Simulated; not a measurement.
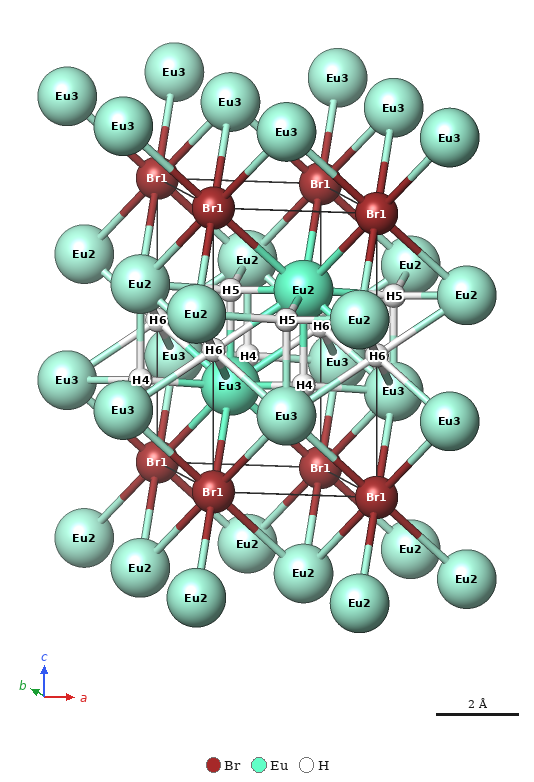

Fig. 1: The input geometry (ball-and-stick view of the cell of the calculation, seen slightly off an axis; neighbours outside the cell are drawn fainter; atoms are numbered from 1 in the order of the input). An atom can appear more than once, as a periodic image.

Single-point calculation of Eu2H3Br

The run: single-point calculation of Eu2H3Br (6 atoms in the cell). Method and program: DFT PBEsol+U, scalar-relativistic, plane waves, PAW, Ueff = 6 eV on Eu f, spin-polarised.

The structure derives from a Materials Project entry. Figures and captions count atoms from 1; the log counts them from 0 in places.

### Input
```yaml
crystal:
  lattice:
    - [4.08268936, 0.0, 0.0]
    - [-2.04134468, 3.5357127, 0.0]
    - [0.0, 0.0, 7.11702419]
  atoms:
    - { symbol: Br, position: [0.0, 0.0, 0.0] }
    - { symbol: Eu, position: [0.6666666667, 0.3333333333, 0.69023443], spin: 7.0 }
    - { symbol: Eu, position: [0.3333333333, 0.6666666667, 0.30976557], spin: 7.0 }
    - { symbol: H, position: [0.6666666667, 0.3333333333, 0.35293429] }
    - { symbol: H, position: [0.3333333333, 0.6666666667, 0.64706571] }
    - { symbol: H, position: [0.0, 0.0, 0.5] }
basis:
  ecutwfc: 420
kpoints:
  mp_grid: { grid: [6, 6, 4] }
hamiltonian:
  xc: pbesol
  hubbard: { sites: [{ species: Eu, l: f, u_eff: 6.0 }] }
scf:
  occupations: { method: gaussian, width: 0.1 }
  lower_state_search: "off"
output:
  forces: true
  stress: true
  eigenvalues: true
  populations: true
  hubbard: { sites: [{ species: Eu, l: f }] }
magnetization:
  spin_polarized: true
```

Launched with:
```bash
dft run input.yaml --threads 8 --pin off --max-ram 14336MiB --backend cpu --events-out ev --progress --plain --runs-dir out
```

### Output
```
Br: projections on atomic orbitals take those of the free atom [Ar 3d10] 4s2 4p5, of charge +0.00 (hamiltonian.pseudopotentials.projection_atoms); the dataset's partial waves leave at most 2.8e-6 of an orbital's norm unspanned inside its sphere
Eu: projections on atomic orbitals take those of the free atom [Kr 4d10] 4f7 5s2 5p6 5d0 6s2, of charge +0.00 (hamiltonian.pseudopotentials.projection_atoms); the dataset's partial waves leave at most 1.0e-3 of an orbital's norm unspanned inside its sphere
H: projections on atomic orbitals take those of the free atom 1s1, of charge +0.00 (hamiltonian.pseudopotentials.projection_atoms); the dataset's partial waves leave at most 1.2e-11 of an orbital's norm unspanned inside its sphere
Engine: dft, aarch64-unknown-linux-gnu
Pseudopotentials: kind: paw
Pseudopotential: Br, paw, valence charge 7, recommended cutoff 420 eV (normal), Br.paw
Pseudopotential: Eu, paw, valence charge 17, recommended cutoff 420 eV (normal), Eu.paw
Pseudopotential: H, paw, valence charge 1, recommended cutoff 420 eV (normal), H.paw
Functional definition: PBEsol
  exchange = pbesol_x
  correlation = pbesol_c
Crystal: 6 atoms, lattice volume = 102.736 Å³
Basis set: ecut = 420 eV, 2003 PW (Γ), exchange–correlation on 60×60×96 points (8 copies of the dense FFT grid, shifted against one another)
Bands: 35, of which v1, the nominal top of the filled ones, is band 22 counted from 1 (21 counted from 0)
Symmetry: 12 space group operations
Space group: P-3m1 (ITA 164), of the structure as read, at distance tolerance 4.7e-5 Å
Magnetic group: BNS 164.85 (UNI 1315), of the structure as read, at distance tolerance 4.7e-5 Å
k-points: 24 of 144
Non-local potential: Br, projectors of the file, l = 0: 2, l = 1: 2, l = 2: 2
Non-local potential: Eu, projectors of the file, l = 0: 3, l = 1: 2, l = 2: 2, l = 3: 3
Non-local potential: H, projectors of the file, l = 0: 2, l = 1: 1
PAW form: soft (Blöchl's): semilocal exchange-correlation on the pseudo side does not see the compensation charge
PAW frozen core: Br, regenerated for the run's functional, and the local potential with it (the file was generated under x = pbe(κ = 0.804, μ = 0.2195149727645171), c = pbe(β = 0.06672455060314922))
PAW frozen core: Eu, regenerated for the run's functional, and the local potential with it (the file was generated under x = pbe(κ = 0.804, μ = 0.2195149727645171), c = pbe(β = 0.06672455060314922))
PAW one-centre angular grid: Br, 110 points (default); XC on 64 Gauss nodes
PAW one-centre angular grid: Eu, 590 points (default); XC on 64 Gauss nodes
PAW one-centre angular grid: H, 110 points (default); XC on 64 Gauss nodes
Initial density: superposition of atomic densities (chi_scale 0.1, normalization cell, long waves kept (reshape's long-wave potential 0.64 eV rms))
Starting moments: Σ|m| = 14 μB on 2 of 6 sites
Initial wavefunctions: pseudopotential atomic-orbital guess
Functional: x = pbesol(κ = 0.804, μ = 0.12345679012345678), c = pbesol(β = 0.046)
SCF iter   1: F=—  HF=-20117.731760 eV  |F-HF|=—  |Δ(HF+E_count)|=         —  Δρ=2.94e-1 (↑2.94e-1 ↓2.14e-1)  dr2=1.72e1  dr2_m=5.98e1  M=14.000 μB ∫|m|=14.672 μB  β_m=1.00  ethr=3.10e-3  ⟨swp⟩=5.8  Hψ=6929  notcnv=0
preconditioner: auto → Resta (q_TF=auto, 2.369 Å⁻¹)  ε∞=4.3  [insulator: Δε(μ)=0.543 eV  Ē_g=12.726 eV  σ=0.100 eV  W_gap=1.00  n_scr=22 (ndim 8)  ℏωp=23.2 eV  f_vac=0.000  D(μ)=0.00/eV (n_scr^D=0)  ε∞_Penn≈4.3]
spin=Collinear: Resta preconditioning applied to the charge; magnetization (m = ρ↑ − ρ↓) channel mixes plain (no charge-response kernel on spin).
SCF iter   2: F=—  HF=-20102.519948 eV  |F-HF|=—  |Δ(HF+E_count)|=    1.52e1  Δρ=5.59e-2 (↑5.59e-2 ↓2.68e-2)  dr2=5.45e0  dr2_m=1.21e0  M=14.000 μB ∫|m|=14.365 μB  β_m=1.00  ethr=3.10e-3  ⟨swp⟩=4.0  Hψ=4819  notcnv=0  defer=123
SCF iter   3: F=—  HF=-20106.373838 eV  |F-HF|=—  |Δ(HF+E_count)|=    3.85e0  Δρ=1.10e-2 (↑1.10e-2 ↓7.99e-3)  dr2=8.35e-1  dr2_m=1.10e-2  M=14.000 μB ∫|m|=14.248 μB  β_m=1.00  ethr=3.10e-3  ⟨swp⟩=5.9  Hψ=4749  notcnv=0  defer=131
SCF iter   4: F=—  HF=-20111.657984 eV  |F-HF|=—  |Δ(HF+E_count)|=    5.28e0  Δρ=7.81e-3 (↑7.81e-3 ↓5.67e-3)  dr2=1.33e-1  dr2_m=1.26e-2  M=14.000 μB ∫|m|=14.224 μB  β_m=0.30  ethr=1.90e-3  ⟨swp⟩=5.5  Hψ=4745  notcnv=0  defer=134
SCF iter   5: F=—  HF=-20115.295934 eV  |F-HF|=—  |Δ(HF+E_count)|=    3.64e0  Δρ=5.95e-3 (↑2.48e-3 ↓5.95e-3)  dr2=5.08e-2  dr2_m=1.06e-2  M=14.000 μB ∫|m|=14.219 μB  β_m=0.30  ethr=3.03e-4  ⟨swp⟩=3.5  Hψ=3930  notcnv=0  defer=132
SCF iter   6: F=—  HF=-20116.574432 eV  |F-HF|=—  |Δ(HF+E_count)|=    1.28e0  Δρ=5.92e-3 (↑5.92e-3 ↓4.72e-3)  dr2=6.36e-3  dr2_m=2.52e-2  M=14.000 μB ∫|m|=14.208 μB  β_m=0.30  ethr=1.16e-4  ⟨swp⟩=5.3  Hψ=4099  notcnv=0  defer=150
SCF iter   7: F=—  HF=-20117.229527 eV  |F-HF|=—  |Δ(HF+E_count)|=   6.55e-1  Δρ=4.47e-3 (↑3.36e-3 ↓4.47e-3)  dr2=2.73e-3  dr2_m=1.39e-2  M=14.000 μB ∫|m|=14.208 μB  β_m=0.30  ethr=1.45e-5  ⟨swp⟩=2.5  Hψ=3332  notcnv=0  defer=134
SCF iter   8: F=—  HF=-20117.530795 eV  |F-HF|=—  |Δ(HF+E_count)|=   3.01e-1  Δρ=3.92e-3 (↑3.92e-3 ↓3.45e-3)  dr2=5.37e-4  dr2_m=1.27e-2  M=14.000 μB ∫|m|=14.206 μB  β_m=0.30  ethr=6.21e-6  ⟨swp⟩=3.6  Hψ=3329  notcnv=0  defer=137
SCF iter   9: F=—  HF=-20117.672947 eV  |F-HF|=—  |Δ(HF+E_count)|=   1.42e-1  Δρ=2.95e-3 (↑2.39e-3 ↓2.95e-3)  dr2=3.56e-4  dr2_m=6.68e-3  M=14.000 μB ∫|m|=14.207 μB  β_m=0.30  ethr=1.22e-6  ⟨swp⟩=2.6  Hψ=2923  notcnv=0  defer=128
SCF iter  10: F=—  HF=-20117.742672 eV  |F-HF|=—  |Δ(HF+E_count)|=   6.97e-2  Δρ=2.33e-3 (↑2.13e-3 ↓2.33e-3)  dr2=5.57e-5  dr2_m=4.69e-3  M=14.000 μB ∫|m|=14.207 μB  β_m=0.30  ethr=8.09e-7  ⟨swp⟩=2.3  Hψ=3054  notcnv=0  defer=129
Mixer restart at iter 10: flushing history
spin-set hold released at iteration 10 (site moments contracting): the magnetisation degrees of freedom join the quasi-Newton model from the next iteration; the mixer history was flushed
SCF iter  11: F=—  HF=-20117.777351 eV  |F-HF|=—  |Δ(HF+E_count)|=   3.47e-2  Δρ=1.85e-3 (↑1.71e-3 ↓1.85e-3)  dr2=3.10e-5  dr2_m=2.98e-3  M=14.000 μB ∫|m|=14.207 μB  β_m=0.64  ethr=1.27e-7  ⟨swp⟩=3.0  Hψ=3203  notcnv=0  defer=128
SCF iter  12: F=—  HF=-20117.813107 eV  |F-HF|=—  |Δ(HF+E_count)|=   3.58e-2  Δρ=4.41e-4 (↑4.41e-4 ↓3.08e-4)  dr2=1.40e-5  dr2_m=1.31e-4  M=14.000 μB ∫|m|=14.208 μB  β_m=0.82  ethr=7.06e-8  ⟨swp⟩=3.4  Hψ=4386  notcnv=0  defer=128
SCF iter  13: F=—  HF=-20117.813176 eV  |F-HF|=—  |Δ(HF+E_count)|=   6.86e-5  Δρ=8.11e-5 (↑8.11e-5 ↓7.51e-5)  dr2=1.63e-5  dr2_m=1.14e-6  M=14.000 μB ∫|m|=14.209 μB  β_m=0.74  ethr=3.18e-8  ⟨swp⟩=2.4  Hψ=2908  notcnv=0  defer=128
SCF iter  14: F=—  HF=-20117.813170 eV  |F-HF|=—  |Δ(HF+E_count)|=   5.24e-6  Δρ=1.04e-4 (↑1.04e-4 ↓1.34e-5)  dr2=6.77e-6  dr2_m=3.12e-6  M=14.000 μB ∫|m|=14.209 μB  β_m=0.62  ethr=3.18e-8  ⟨swp⟩=2.0  Hψ=2685  notcnv=0  defer=128
SCF iter  15: F=—  HF=-20117.813168 eV  |F-HF|=—  |Δ(HF+E_count)|=   2.92e-6  Δρ=4.44e-5 (↑4.44e-5 ↓6.36e-6)  dr2=1.24e-6  dr2_m=5.81e-7  M=14.000 μB ∫|m|=14.209 μB  β_m=0.81  ethr=1.54e-8  ⟨swp⟩=2.0  Hψ=2099  notcnv=0  defer=128
SCF iter  16: F=—  HF=-20117.813167 eV  |F-HF|=—  |Δ(HF+E_count)|=   6.22e-7  Δρ=9.08e-6 (↑9.08e-6 ↓1.47e-6)  dr2=4.90e-8  dr2_m=2.49e-8  M=14.000 μB ∫|m|=14.209 μB  β_m=0.90  ethr=2.27e-10  ⟨swp⟩=16.1  Hψ=12130  notcnv=0
SCF iter  17: F=-20117.813167 eV  HF=-20117.813167 eV  |F-HF|=1.24e-9  |Δ(HF+E_count)|=   2.69e-8  Δρ=1.22e-6 (↑1.22e-6 ↓2.20e-7)  dr2=8.88e-10  dr2_m=4.39e-10  M=14.000 μB ∫|m|=14.209 μB  ethr=1.11e-10  ⟨swp⟩=5.1  Hψ=5463  notcnv=0
SCF 1 converged in 17 iterations: F = -20117.813167 eV  dr2 = 8.88e-10
  greatest PAW one-centre occupation: 1.000 electrons in one spin orbital (limit 2), on the Eu atom at site 2 (counted from 0), in its partial waves of l = 0
```

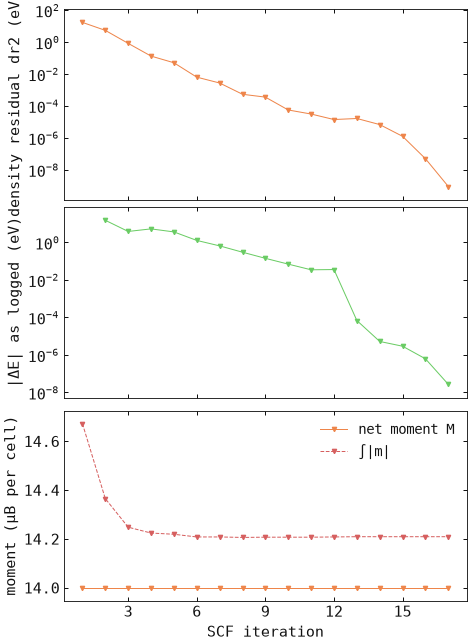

Fig. 2: Convergence of the self-consistent field: density residual dr2, size of the energy change and magnetic moment against the SCF iteration. The residual falls almost steadily, with no more than small rises. The net moment stays at 14.0 μB per cell.

```
SCF converged after 17 iterations
Magnetization: 14.0000 μB (29.0000 up, 15.0000 down)
Absolute magnetization: 14.2093 μB (∫|ρ↑−ρ↓|, with the PAW one-centre terms)
Spin contamination: 0.0167 ħ² per cell (⟨S²⟩ above its minimum at these occupations)
Per-site moments (μB) at R_I (Å): [(-0.02162531939323005, 1.3313221696353643), (6.663340973953123, 0.9805455129924808), (6.663340973953123, 0.9805455129924808), (-0.009217867822318976, 0.9805455129924808), (-0.009217867822318121, 0.9805455129924808), (-0.018278792678865258, 1.0638690894414664)]
Free energy (F): -20117.813167 eV
Harris-Foulkes:  -20117.813167 eV  (|F-HF|=1.24e-9)
Internal energy: -20117.813167 eV  (E = F + TS)
E sigma→0 (E₀):  -20117.813167 eV
Entropy (-TS):   -0.000000 eV (-0.000 meV/atom)
Fermi energy:    10.141974 eV
--- Per-component energies (eV) ---
  E_band       = -75.326253
  E_kinetic    = 875.197168
  E_local      = -4500.739636  (includes V_loc(G=0)·N_el)
  E_nonlocal   = 1040.141242
  E_hartree    = 1783.102973
  E_xc         = -639.363743
  E_vxc        = -542.524320  (∫ρ·V_xc dr)
  E_hubbard    = 0.253302  (on-site DFT+U / exact-exchange correction)
  E_vhub       = -41.400630  (the Hubbard potential's part of the band-sum identity)
  E_paw        = -14786.652092  (= ΣΔE_a)
  E_vpaw       = -472.204749  (= ΣTr[D̂ρ^β])
  E_aug_tail   = -0.003281  (compensation charges beyond the density's cutoff)
  E_ewald      = -3891.015033
  E_core_change = 1.265933  (= ΣΔE_core)
  E_smearing   = -0.000000  (= −TS)
  E_closure    = 0.000000  (closes the sum)
  Σ components = -20117.813167   (vs F -20117.813167, Δ=0.00e0)
--- Forces (eV/Å), atoms counted from 1 ---
  atom   1  Br    -0.00000000     0.00000000     0.00000000
  atom   2  Eu    -0.00000000    -0.00000000     0.09448202
  atom   3  Eu     0.00000000     0.00000000    -0.09448202
  atom   4  H      0.00000000     0.00000000     0.02237218
  atom   5  H     -0.00000000    -0.00000000    -0.02237218
  atom   6  H      0.00000000    -0.00000000     0.00000000
  max |Σ_I F_I| component: 1.85e-17 eV/Å
--- Stress (GPa, compression-positive) ---
       -1.433813       0.000000       0.000000
       -0.000000      -1.433813      -0.000000
        0.000000       0.000000      -1.543127
  P = ⅓ Tr σ = -1.4703 GPa (-14.703 kbar)
--- Band table (eV; the first three rows and the last of 48) ---
  k-point 0 ↑: bands = ["-31.1618", "-31.1100", "-10.4546", "-9.9369", "-9.9369", "-9.9104", "-9.8324", "-9.8324", "-7.2257", "3.3642", "3.5065", "5.2141", "5.2141", "5.4780", "6.6811", "7.2259", "7.2259", "7.2366", "7.2366", "7.2395", "7.2839", "7.3343", "7.3343", "7.4268", "7.4409", "7.4972", "7.4972", "7.8247", "9.6523", "11.0802", "11.0802", "11.1857", "11.2392", "11.2392", "12.6390"]
  k-point 1 ↑: bands = ["-31.1614", "-31.1103", "-10.4106", "-9.9703", "-9.9367", "-9.9367", "-9.8326", "-9.8326", "-7.2015", "2.7699", "4.2933", "5.2100", "5.2100", "5.4205", "6.6802", "7.2133", "7.2133", "7.2456", "7.2603", "7.2603", "7.3011", "7.3530", "7.3530", "7.4269", "7.4408", "7.4484", "7.4484", "7.6806", "9.7305", "10.9669", "10.9669", "11.1035", "11.4798", "11.4798", "12.3051"]
  k-point 2 ↑: bands = ["-31.1611", "-31.1106", "-10.3512", "-10.0453", "-9.9365", "-9.9365", "-9.8327", "-9.8327", "-7.1775", "2.5244", "4.8573", "5.2058", "5.2058", "5.2559", "6.6794", "7.2017", "7.2017", "7.2477", "7.3128", "7.3128", "7.3484", "7.3584", "7.3584", "7.3843", "7.3843", "7.4270", "7.4408", "7.4923", "9.8618", "10.8057", "10.8568", "10.8568", "11.8533", "11.8533", "12.2679"]
  k-point 23 ↓: bands = ["-28.0078", "-28.0078", "-8.0574", "-8.0574", "-7.9825", "-7.9336", "-7.5784", "-7.5784", "-6.7736", "4.1212", "4.1212", "4.4026", "6.0939", "6.1549", "6.1549", "12.1349", "12.1349", "12.3922", "13.7922", "13.7922", "14.1165", "14.3845", "14.3845", "14.8243", "16.7293", "17.5440", "17.5440", "17.7053", "17.7053", "17.7327", "17.8726", "17.8726", "17.8985", "17.9918", "18.0073"]
Occupation matrices written to [file]
--- Löwdin populations: 6 sites ---
  site symbol       q [e]    m [muB]
     0     Br      6.9628    -0.0322
     1     Eu     16.8089     7.0707
     2     Eu     16.8089     7.0707
     3      H      1.1345    -0.0351
     4      H      1.1345    -0.0351
     5      H      1.1119    -0.0447
  spilling = 0.000873 (of n_electrons = 44.000000)
--- Occupation matrices: 2 shells (run DFT+U table (all-electron-ortho-atomic); ε = 1.25e-4) ---
  Eu1 f_4F: site group C3v (3m)
  Eu1 f_4F up     Tr n = 6.9711  λ = 0.995 0.995 0.996 0.996 0.997 0.997 0.997  [2× xz2 0.38 E(1.00) | x(x2-3y2) 1.00 A2(1.00) | y(3x2-y2) 0.63 A1(1.00) | 3× z(x2-y2) 0.25 E(0.67)]
  Eu1 f_4F dn     Tr n = 0.0135  λ = 0.000 0.001 0.001 0.002 0.002 0.003 0.004  [x(x2-3y2) 1.00 A2(1.00) | 2× xz2 0.41 E(1.00) | 2× z(x2-y2) 0.41 E(1.00) | z3 1.00 A1(1.00) | y(3x2-y2) 1.00 A1(1.00)]
  Eu2 f_4F: site group C3v (3m)
  Eu2 f_4F up     Tr n = 6.9711  λ = 0.995 0.995 0.996 0.996 0.997 0.997 0.997  [2× xz2 0.38 E(1.00) | x(x2-3y2) 1.00 A2(1.00) | y(3x2-y2) 0.63 A1(1.00) | 3× z(x2-y2) 0.25 E(0.67)]
  Eu2 f_4F dn     Tr n = 0.0135  λ = 0.000 0.001 0.001 0.002 0.002 0.003 0.004  [x(x2-3y2) 1.00 A2(1.00) | 2× xz2 0.41 E(1.00) | 2× z(x2-y2) 0.41 E(1.00) | z3 1.00 A1(1.00) | y(3x2-y2) 1.00 A1(1.00)]
  Tr n, λ and their labels are of the run-group-symmetrised matrices; stabiliser: 12 of 24 elements of G0×{1,Θ} (closed), max defect 3.7e-15 at τ = 2.6e-5
```

### File populations.tsv
```
# site	symbol	l	j	q_up	q_dn
# orbitals = lowdin
# n_electrons = 44.000000
# spilling = 0.000873
# projection_atom_Br: [Ar 3d10] 4s2 4p5
# projection_atom_Eu: [Kr 4d10] 4f7 5s2 5p6 5d0 6s2
# projection_atom_H: 1s1
0	Br	0_4S	-	0.854732	0.855567
0	Br	1_4P	-	2.610584	2.641962
1	Eu	0_5S	-	0.971013	0.973578
1	Eu	0_6S	-	0.191636	0.176110
1	Eu	1_5P	-	2.988690	2.981281
1	Eu	2_5D	-	0.812764	0.720143
1	Eu	3_4F	-	6.975688	0.018004
2	Eu	0_5S	-	0.971013	0.973578
2	Eu	0_6S	-	0.191636	0.176110
2	Eu	1_5P	-	2.988690	2.981281
2	Eu	2_5D	-	0.812764	0.720143
2	Eu	3_4F	-	6.975688	0.018004
3	H	0_1S	-	0.549692	0.584825
4	H	0_1S	-	0.549692	0.584825
5	H	0_1S	-	0.533615	0.578297
```

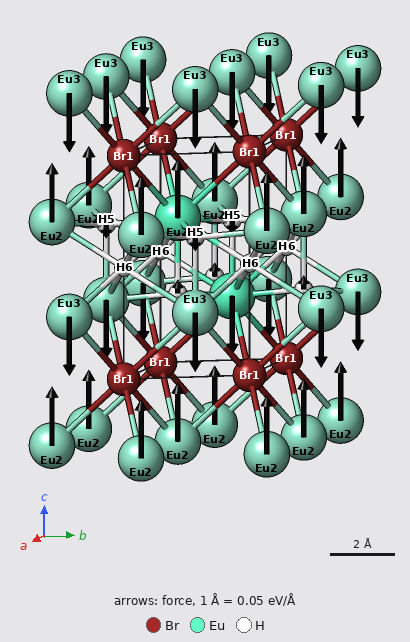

Fig. 3: Forces on the atoms as black arrows (ball-and-stick view of the cell of the calculation, seen slightly off an axis; neighbours outside the cell are drawn fainter; atoms are numbered from 1 in the order of the input). The largest act on Eu2, Eu3 (0.09 eV/Å). The geometry is not a stationary point of this energy.

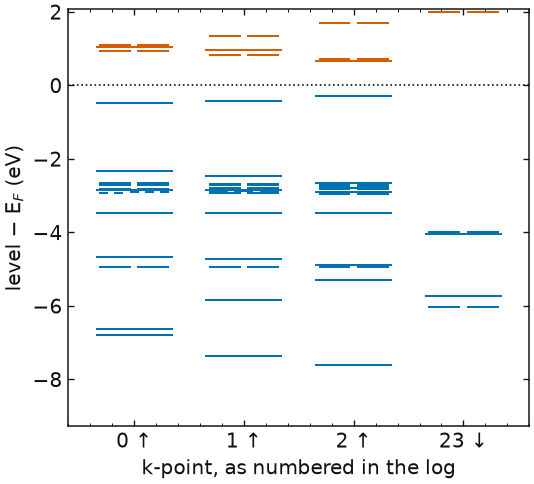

Fig. 4: Kohn–Sham levels near the Fermi level (dotted) at the few k-points that the log prints; levels within 0.02 eV of each other stand side by side. Among these points the highest filled and lowest empty levels are 0.94 eV apart; the gap on the full mesh, 0.59 eV, has an edge at a point that isn't printed.

### Summary

```json
{"quantity": "outcome", "value": "converged"}
{"quantity": "space group (tolerance 0.01 Å)", "value": "P-3m1 (164)"}
{"quantity": "electrons treated", "value": "44"}
{"quantity": "free energy", "value": "−20117.8132 eV"}
{"quantity": "Fermi energy", "value": "10.142 eV"}
{"quantity": "gap on the k-point mesh", "value": "0.59 eV"}
{"quantity": "net moment of the cell", "value": "14.00 μB"}
{"quantity": "integrated absolute moment", "value": "14.21 μB"}
{"quantity": "pressure", "value": "−1.47 GPa"}
{"quantity": "largest force (length of the vector)", "value": "0.094 eV/Å"}
{"quantity": "hardware", "value": "8 threads of Arm Neoverse V1, 24 GiB of memory available, shared host"}
{"quantity": "wall time", "value": "4.3 s (CPU time 28 s)"}
{"quantity": "peak memory", "value": "0.68 GiB"}
```

### Remarks

The electronic state found may not be the lowest one. DFT+U on an f shell has many self-consistent states, and spin–orbit coupling is left out here.
